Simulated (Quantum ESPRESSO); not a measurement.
# Collinear magnetic orders of FeAgO2 with Quantum ESPRESSO, part 2 of 2

A self-consistent run ends on one state, which hangs on the start. Several orders of FeAgO2 are started in Quantum ESPRESSO and their energies compared.

Quantum ESPRESSO 7.5; PBEsol with U = 4.5 eV on Fe d (ortho-atomic projectors); plane waves with GBRV 1.5 PBEsol potentials, no spin-orbit coupling.

So far, absolute magnetization (μB): step 2 (start 1: ferro +) 5.00.

## Step 3: Run 2, typed as antiferro q=(1/2,1/2,1/2) +−

This order needs a doubled cell of 8 atoms. The wavevector q is in fractions of the reciprocal vectors of the crystal's primitive cell, as the cells of these inputs are built from it; moments change sign between cells as cos(2π q·R).

The input, pw.in:

```
&CONTROL
  calculation = 'scf'
  prefix = 'pwscf'
  outdir = './tmp'
  pseudo_dir = './pseudo'
  disk_io = 'nowf'
/
&SYSTEM
  ibrav = 0
  nat = 8
  ntyp = 4
  ecutwfc = 40
  ecutrho = 280
  nbnd = 60
  occupations = 'smearing'
  smearing = 'fd'
  degauss = 0.00367493
  nspin = 2
  starting_magnetization(1) = 0.25
  starting_magnetization(2) = -0.25
  starting_magnetization(3) = 0
  starting_magnetization(4) = 0
/
&ELECTRONS
  conv_thr = 1.6d-08
  electron_maxstep = 150
  mixing_beta = 0.3
/
ATOMIC_SPECIES
Fe1    55.8450 fe_pbesol_v1.5.uspp.F.UPF
Fe2    55.8450 fe_pbesol_v1.5.uspp.F.UPF
Ag    107.8682 ag_pbesol_v1.4.uspp.F.UPF
O      15.9990 o_pbesol_v1.2.uspp.F.UPF
CELL_PARAMETERS angstrom
   3.0391000000    1.7546252030   12.3933333334
   0.0000000000    1.7546252030   12.3933333334
   1.5195500000   -0.8773126016   12.3933333334
ATOMIC_POSITIONS crystal
Fe1     0.7500000000    0.5000000000    0.5000000000
Fe2     0.2500000000    0.5000000000    0.5000000000
Ag      0.0000000000    0.0000000000    0.0000000000
Ag      0.5000000000    0.0000000000    0.0000000000
O       0.9444000000    0.1112000000    0.1112000000
O       0.4444000000    0.1112000000    0.1112000000
O       0.5556000000    0.8888000000    0.8888000000
O       0.0556000000    0.8888000000    0.8888000000
K_POINTS automatic
4 8 8 0 0 0
HUBBARD {ortho-atomic}
U Fe1-3d 4.5000
U Fe2-3d 4.5000
```

Launch:

```bash
$ OMP_NUM_THREADS=1 mpirun -n 4 pw.x -nk 4 -in pw.in > pw.out
```

The program printed:

```text
[banner, memory and clock lines left out]
Program PWSCF v.7.5 starts

     Message from routine setup:
     using ibrav=0 with symmetry is DISCOURAGED, use correct ibrav instead

     bravais-lattice index     =            0
     lattice parameter (alat)  =      24.3408  a.u.
     unit-cell volume          =     668.9680 (a.u.)^3
     number of atoms/cell      =            8
     number of atomic types    =            4
     number of electrons       =        94.00
     number of Kohn-Sham states=           60
     kinetic-energy cutoff     =      40.0000  Ry
     charge density cutoff     =     280.0000  Ry
     scf convergence threshold =      1.6E-08
     mixing beta               =       0.3000
     number of iterations used =            8  plain     mixing
     Exchange-correlation= SLA  PW   PSX  PSC
                           (   1   4  10   8   0   0   0)
     Hubbard projectors: ortho-atomic
     Hubbard parameters of DFT+U (Dudarev formulation) in eV:
     U(Fe1-3d) =  4.5000
     U(Fe2-3d) =  4.5000

     Internal variables: lda_plus_u =T, lda_plus_u_kind = 0

     Internal variables: orbital_resolved =F, hub_pot_fix =F, apply_U = F

     celldm(1)=  24.340784  celldm(2)=   0.000000  celldm(3)=   0.000000
     celldm(4)=   0.000000  celldm(5)=   0.000000  celldm(6)=   0.000000

     crystal axes: (cart. coord. in units of alat)
               a(1) = (   0.235944   0.136222   0.962171 )
               a(2) = (   0.000000   0.136222   0.962171 )
               a(3) = (   0.117972  -0.068111   0.962171 )

     reciprocal axes: (cart. coord. in units 2 pi/alat)
               b(1) = (  4.238290  2.446978 -0.346439 )
               b(2) = ( -4.238290  2.446978  0.692877 )
               b(3) = (  0.000000 -4.893956  0.692877 )

     PseudoPot. # 1 for Fe read from file:
     fe_pbesol_v1.5.uspp.F.UPF
     Pseudo is Ultrasoft + core correction, Zval = 16.0

     PseudoPot. # 2 for Fe read from file:
     fe_pbesol_v1.5.uspp.F.UPF
     Pseudo is Ultrasoft + core correction, Zval = 16.0

     PseudoPot. # 3 for Ag read from file:
     ag_pbesol_v1.4.uspp.F.UPF
     Pseudo is Ultrasoft + core correction, Zval = 19.0

     PseudoPot. # 4 for O  read from file:
     o_pbesol_v1.2.uspp.F.UPF
     Pseudo is Ultrasoft + core correction, Zval =  6.0

     atomic species   valence    mass     pseudopotential
     Fe1              16.00    55.84500     Fe( 1.00)
     Fe2              16.00    55.84500     Fe( 1.00)
     Ag               19.00   107.86820     Ag( 1.00)
     O                 6.00    15.99900     O ( 1.00)

     Starting magnetic structure
     atomic species   magnetization
     Fe1             0.250
     Fe2            -0.250
     Ag              0.000
     O               0.000

     12 Sym. Ops., with inversion, found ( 6 have fractional translation)

   Cartesian axes

     site n.     atom                  positions (alat units)
         1        Fe1    tau(   1) = (   0.2359442   0.1362224   1.6837999  )
         2        Fe2    tau(   2) = (   0.1179721   0.0681112   1.2027142  )
         3        Ag     tau(   3) = (   0.0000000   0.0000000   0.0000000  )
         4        Ag     tau(   4) = (   0.1179721   0.0681112   0.4810857  )
         5        O      tau(   5) = (   0.2359442   0.1362224   1.1226616  )
         6        O      tau(   6) = (   0.1179721   0.0681112   0.6415759  )
         7        O      tau(   7) = (   0.2359442   0.1362224   2.2449383  )
         8        O      tau(   8) = (   0.1179721   0.0681112   1.7638526  )

     number of k points=    35  Fermi-Dirac smearing, width (Ry)=  0.0037
                       cart. coord. in units 2pi/alat
        k(    1) = (   0.0000000   0.0000000   0.0000000), wk =   0.0039062
        k(    2) = (   0.0000000  -0.6117445   0.0866097), wk =   0.0234375
        k(    3) = (   0.0000000  -1.2234890   0.1732193), wk =   0.0234375
        k(    4) = (   0.0000000  -1.8352335   0.2598290), wk =   0.0234375
        k(    5) = (   0.0000000   2.4469781  -0.3464386), wk =   0.0117188
        [... 30 further k-points ...]

     Dense  grid:    53027 G-vectors     FFT dimensions: ( 144, 125, 125)

     Smooth grid:    22859 G-vectors     FFT dimensions: ( 100,  96,  96)

     Check: negative core charge=   -0.000025
     Generating pointlists ...
     new r_m :   0.0652 (alat units)  1.5864 (a.u.) for type    1
     new r_m :   0.0652 (alat units)  1.5864 (a.u.) for type    2
     new r_m :   0.0662 (alat units)  1.6114 (a.u.) for type    3
     new r_m :   0.0652 (alat units)  1.5864 (a.u.) for type    4

     Initial potential from superposition of free atoms

     starting charge      90.9999, renormalised to      94.0000

     STARTING HUBBARD OCCUPATIONS:

     =================== HUBBARD OCCUPATIONS ===================
     ------------------------ ATOM    1 ------------------------
     Tr[ns(  1)] (up, down, total) =   5.00000  0.00000  5.00000
     Atomic magnetic moment for atom   1 =   5.00000
     [... lines left out ...]
     ------------------------ ATOM    2 ------------------------
     Tr[ns(  2)] (up, down, total) =   0.00000  5.00000  5.00000
     Atomic magnetic moment for atom   2 =  -5.00000
     [... lines left out ...]
     Number of occupied Hubbard levels =   10.0000

     Atomic wfc used for Hubbard projectors are orthogonalized

     Starting wfcs are   68 randomized atomic wfcs

     Self-consistent Calculation

     iteration #  1     ecut=    40.00 Ry     beta= 0.30
     Davidson diagonalization with overlap
     ethr =  1.00E-02,  avg # of iterations =  2.3

     =================== HUBBARD OCCUPATIONS ===================
     ------------------------ ATOM    1 ------------------------
     Tr[ns(  1)] (up, down, total) =   4.96162  4.68489  9.64651
     Atomic magnetic moment for atom   1 =   0.27674
     [... lines left out ...]
     ------------------------ ATOM    2 ------------------------
     Tr[ns(  2)] (up, down, total) =   4.68489  4.96165  9.64654
     Atomic magnetic moment for atom   2 =  -0.27676
     [... lines left out ...]
     Number of occupied Hubbard levels =   19.2931

     total energy              =   -1186.58019299 Ry
     estimated scf accuracy    <      79.26505234 Ry

     total magnetization       =     0.00 Bohr mag/cell
     absolute magnetization    =     1.27 Bohr mag/cell

     iteration #  2     ecut=    40.00 Ry     beta= 0.30
     Davidson diagonalization with overlap
     ethr =  1.00E-02,  avg # of iterations =  4.4

     total energy              =   -1211.67114332 Ry
     estimated scf accuracy    <     187.29958074 Ry

     total magnetization       =     0.00 Bohr mag/cell
     absolute magnetization    =     0.29 Bohr mag/cell

     [... further iterations left out ...]

     iteration # 22     ecut=    40.00 Ry     beta= 0.30
     Davidson diagonalization with overlap
     ethr =  2.57E-10,  avg # of iterations =  1.6

     total energy              =   -1220.06739907 Ry
     estimated scf accuracy    <       0.00000006 Ry

     total magnetization       =    -0.00 Bohr mag/cell
     absolute magnetization    =     9.85 Bohr mag/cell

     iteration # 23     ecut=    40.00 Ry     beta= 0.30
     Davidson diagonalization with overlap
     ethr =  6.37E-11,  avg # of iterations =  1.9

     Magnetic moment per site  (integrated on atomic sphere of radius R)
     atom   1 (R=0.065)  charge= 13.0666  magn=  3.9923
     atom   2 (R=0.065)  charge= 13.0666  magn= -3.9923
     atom   3 (R=0.066)  charge= 15.3501  magn= -0.0000
     atom   4 (R=0.066)  charge= 15.3501  magn= -0.0000
     atom   5 (R=0.065)  charge=  5.5689  magn= -0.2690
     atom   6 (R=0.065)  charge=  5.5689  magn=  0.2690
     atom   7 (R=0.065)  charge=  5.5689  magn= -0.2690
     atom   8 (R=0.065)  charge=  5.5689  magn=  0.2690

     End of self-consistent calculation

     =================== HUBBARD OCCUPATIONS ===================
     ------------------------ ATOM    1 ------------------------
     Tr[ns(  1)] (up, down, total) =   4.97920  0.71043  5.68963
     Atomic magnetic moment for atom   1 =   4.26877
     [... lines left out ...]
     ------------------------ ATOM    2 ------------------------
     Tr[ns(  2)] (up, down, total) =   0.71045  4.97920  5.68965
     Atomic magnetic moment for atom   2 =  -4.26874
     [... lines left out ...]
     Number of occupied Hubbard levels =   11.3793

     [... lines left out ...]
     the Fermi energy is    12.0951 ev

!    total energy              =   -1220.06739910 Ry
     estimated scf accuracy    <          7.9E-09 Ry
     smearing contrib. (-TS)   =      -0.00000001 Ry
     internal energy E=F+TS    =   -1220.06739909 Ry

     The total energy is F=E-TS. E is the sum of the following terms:
     one-electron contribution =    -636.22976615 Ry
     hartree contribution      =     360.09942255 Ry
     xc contribution           =    -143.98626597 Ry
     ewald contribution        =    -800.14341368 Ry
     Hubbard energy            =       0.19262416 Ry

     total magnetization       =    -0.00 Bohr mag/cell
     absolute magnetization    =     9.85 Bohr mag/cell

     convergence has been achieved in  23 iterations
```

It took 27 min on 4 MPI ranks of Arm Neoverse V1, shared host; peak memory 3.3 GiB; 1.8 h of CPU time.

Spin moment in the atom's sphere by atom:

| atom | spin moment in the atom's sphere (μB) |
| --- | --- |
| Fe1 | 3.99 |
| Fe2 | -3.99 |
| Ag3 | 0.00 |
| Ag4 | 0.00 |
| O5 | -0.27 |
| O6 | 0.27 |
| O7 | -0.27 |
| O8 | 0.27 |

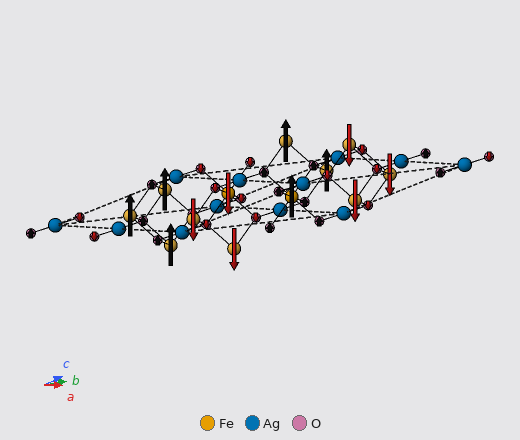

Spin moment in the atom's sphere as arrows, the longest 3.99 μB. Up and down stand for the sign. Arrows give size and sign along the axis of quantisation, drawn up and down the page. Each arrow also spans its atom, so small moments look longer than they are. The two directions have two colours. Some periodic images of atoms are drawn too.

This step gave:

```yaml
smearing_term_ts: 1.29e-7 eV
magnetization: 0 μB
absolute_magnetization: 9.845 μB
final_state: antiferromagnetic
```

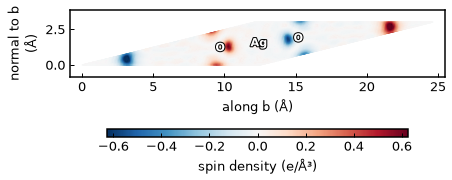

Spin density in the bc plane at fractional x = 0.000, with atoms of Ag and O within 0.2 Å of it. The map starts off the cell's origin, so that atoms lie inside it.

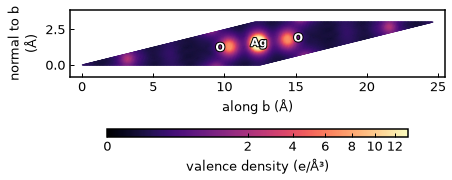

Valence density in the bc plane at fractional x = 0.000, with atoms of Ag and O within 0.2 Å of it. It is the smooth field of the valence electrons, not physical close to the nuclei. The map starts off the cell's origin, so that atoms lie inside it. The colour scale is stretched toward low values.

## Step 4: Start 3: antiferro q=(0,0,1/2) +−

This order needs a doubled cell of 8 atoms.

The input, pw.in:

```
&CONTROL
  calculation = 'scf'
  prefix = 'pwscf'
  outdir = './tmp'
  pseudo_dir = './pseudo'
  disk_io = 'nowf'
/
&SYSTEM
  ibrav = 0
  nat = 8
  ntyp = 4
  ecutwfc = 40
  ecutrho = 280
  nbnd = 60
  occupations = 'smearing'
  smearing = 'fd'
  degauss = 0.00367493
  nspin = 2
  starting_magnetization(1) = 0.25
  starting_magnetization(2) = -0.25
  starting_magnetization(3) = 0
  starting_magnetization(4) = 0
/
&ELECTRONS
  conv_thr = 1.6d-08
  electron_maxstep = 150
  mixing_beta = 0.3
/
ATOMIC_SPECIES
Fe1    55.8450 fe_pbesol_v1.5.uspp.F.UPF
Fe2    55.8450 fe_pbesol_v1.5.uspp.F.UPF
Ag    107.8682 ag_pbesol_v1.4.uspp.F.UPF
O      15.9990 o_pbesol_v1.2.uspp.F.UPF
CELL_PARAMETERS angstrom
   1.5195500000    0.8773126015    6.1966666667
  -1.5195500000    0.8773126015    6.1966666667
   0.0000000000   -3.5092504062   12.3933333334
ATOMIC_POSITIONS crystal
Fe1     0.5000000000    0.5000000000    0.2500000000
Fe2     0.5000000000    0.5000000000    0.7500000000
Ag      0.0000000000    0.0000000000    0.0000000000
Ag      0.0000000000    0.0000000000    0.5000000000
O       0.1112000000    0.1112000000    0.0556000000
O       0.1112000000    0.1112000000    0.5556000000
O       0.8888000000    0.8888000000    0.4444000000
O       0.8888000000    0.8888000000    0.9444000000
K_POINTS automatic
8 8 4 0 0 0
HUBBARD {ortho-atomic}
U Fe1-3d 4.5000
U Fe2-3d 4.5000
```

The program printed:

```text
     [... lines left out ...]
Program PWSCF v.7.5 starts
     [... lines left out ...]
     number of atoms/cell      =            8
     [... lines left out ...]
     number of electrons       =        94.00
     number of Kohn-Sham states=           60
     kinetic-energy cutoff     =      40.0000  Ry
     charge density cutoff     =     280.0000  Ry
     scf convergence threshold =      1.6E-08
     [... lines left out ...]
      4 Sym. Ops., with inversion, found ( 2 have fractional translation)
     [... lines left out ...]
     number of k points=    78  Fermi-Dirac smearing, width (Ry)=  0.0037
     [... lines left out ...]
     iteration # 21     ecut=    40.00 Ry     beta= 0.30
     [... lines left out ...]
     Magnetic moment per site  (integrated on atomic sphere of radius R)
     atom   1 (R=0.130)  charge= 13.0680  magn=  3.9745
     atom   2 (R=0.130)  charge= 13.0680  magn= -3.9745
     atom   3 (R=0.132)  charge= 15.3498  magn= -0.0000
     atom   4 (R=0.132)  charge= 15.3498  magn= -0.0000
     atom   5 (R=0.130)  charge=  5.5675  magn=  0.0841
     atom   6 (R=0.130)  charge=  5.5675  magn= -0.0841
     atom   7 (R=0.130)  charge=  5.5675  magn=  0.0841
     atom   8 (R=0.130)  charge=  5.5675  magn= -0.0841
     [... lines left out ...]
     Tr[ns(  1)] (up, down, total) =   4.97449  0.71813  5.69262
     [... lines left out ...]
     Tr[ns(  2)] (up, down, total) =   0.71812  4.97449  5.69261
     [... lines left out ...]
     the Fermi energy is    12.1084 ev
!    total energy              =   -1220.06923114 Ry
     estimated scf accuracy    <       0.00000001 Ry
     smearing contrib. (-TS)   =      -0.00000002 Ry
     [... lines left out ...]
     total magnetization       =     0.00 Bohr mag/cell
     absolute magnetization    =     9.04 Bohr mag/cell
     convergence has been achieved in  21 iterations
```

Wall time 15 min (4 MPI ranks); peak memory 1.6 GiB.

Spin moment in the atom's sphere by atom:

```
atom  spin moment in the atom's sphere (μB)
 Fe1                                   3.97
 Fe2                                  -3.97
 Ag3                                   0.00
 Ag4                                   0.00
  O5                                   0.08
  O6                                  -0.08
  O7                                   0.08
  O8                                  -0.08
```

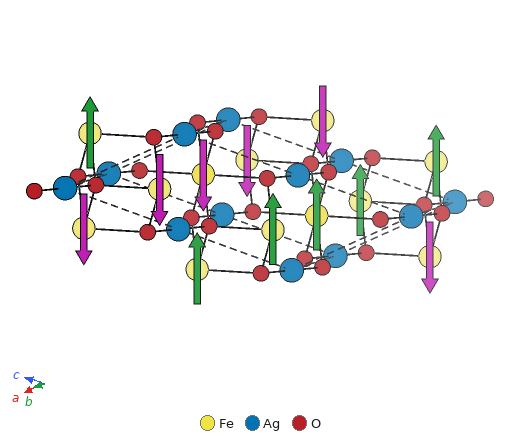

Spin moment in the atom's sphere as arrows, the longest 3.97 μB. Up and down stand for the sign. Arrows give size and sign along the axis of quantisation, drawn up and down the page. The two directions have two colours. Some periodic images of atoms are drawn too.

This step gave:

```yaml
smearing_term_ts: 2.26e-7 eV
magnetization: 0 μB
absolute_magnetization: 9.044 μB
final_state: antiferromagnetic
```

## Step 5: Energies of the orders

An order is kept where moments of 0.15 μB or more survive with the typed signs; meshes match where a doubled cell samples the same k points as the first cell.

Orders:

```
                       start        final state  typed order kept  energy over the lowest (meV a seeded atom)  largest site moment (μB)  net moment (μB a cell of the first run)  mesh matched  CPU time (s)
                     ferro +      ferromagnetic               yes                                       18.93                     3.995                                        5           yes         748.3
antiferro q=(1/2,1/2,1/2) +-  antiferromagnetic               yes                                       12.46                     3.992                                        0           yes          6592
    antiferro q=(0,0,1/2) +-  antiferromagnetic               yes                                           0                     3.975                                        0           yes          3624
```

## Step 6: Energy mapping

E = −Σ J e·e over ordered pairs of unit vectors, so each pair counts twice. As many shells are taken as there are differences of energy, so the couplings are solved for and no residual tests the model; further shells are folded in, and shells whose pairs keep their relative signs in all orders cancel and are not probed. Couplings from the energies:

```
 pair  distance (Å)  neighbours an atom  J (meV)
Fe-Fe         3.039                   6   -2.097
Fe-Fe          6.44                   6  -0.5392
```

## Step 7: Occupations of the corrected shells in the lowest state

Occupations of the Hubbard shells:

```csv
block,type,shell,spin,electrons,occupation numbers
1,Fe1,3d,up,4.974,0.993 0.993 0.996 0.996 0.997
1,Fe1,3d,down,0.7181,0.054 0.069 0.077 0.253 0.264
2,Fe2,3d,up,0.7181,0.054 0.069 0.077 0.253 0.264
2,Fe2,3d,down,4.974,0.993 0.993 0.996 0.996 0.997
```

## Step 8: Summary of results

```
lowest state found                                                     : antiferromagnetic (from antiferro q=(0,0,1/2) +-)
largest site moment                                                    : 3.97 μB
next state with moments                                                : antiferromagnetic, 12.5 meV a seeded atom higher
J of the weightiest shell (Fe-Fe, 3.04 Å; E = −Σ J e·e, ordered pairs) : -2.10 meV
```

What this shows: The largest moment changes by 0.52 % between the kept orders, as for well localised moments. This is the lowest of 3 collinear or spinless starts, no proof of the ground state.

[Logs and program files are shortened in this print: banners, set-up blocks, solver, clock and traceback lines can be left out without a mark of their own.]

[Logs are printed without paths, hosts, clocks, repeated set-up lines and the standing remarks that a program may print on its own settings, such as how far it seeks lower states.]

[Hosts, paths, dates, database ids (printed as entryN), source tags and the programs' standing remarks are cut or masked in the printed files.]

[Where a cell is said to come from a database of computed structures, the database is the Materials Project.]
